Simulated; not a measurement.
# Density of states of AlP by LDA, PBEsol and r²SCAN

AlP, cubic, space group F4̄3m (No. 216); a = 5.451 Å. The same cell was run with LDA, PBEsol and r²SCAN. Each set counts from its own valence-band top. Curves are smoothed (Gaussian, σ = 0.1 eV).

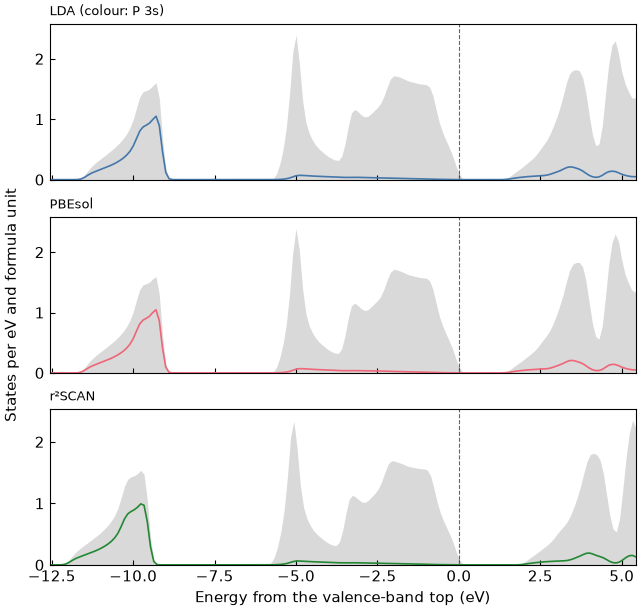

Means are taken over the group of filled bands that holds most of a shell.

```
 level  gap (eV)  mean energy of filled P 3s (eV)  mean energy of filled P 3p (eV)
   LDA      1.44                            −9.83                            −2.48
PBEsol      1.43                            −9.84                            −2.48
r²SCAN      1.90                           −10.27                            −2.53
```

r²SCAN gives the widest gap, 1.90 eV, and PBEsol the narrowest, 1.43 eV. Counted from the valence-band top, the filled P 3s states lie at −9.83 eV on average with LDA and at −10.27 eV with r²SCAN.

Unless a measurement is named, the values are calculated.

Measured cost of the runs behind these results (SCF, bands and DOS, AlP, 2 atoms, k-mesh 10×10×10, dense mesh 16×16×16), all on 2 threads of Arm Neoverse V2, shared host:

| level | cutoff | wall time |
| --- | --- | --- |
| LDA | 420 eV | 4.5 s |
| PBEsol | 420 eV | 4.5 s |
| r2SCAN | 500 eV | 8.6 s |
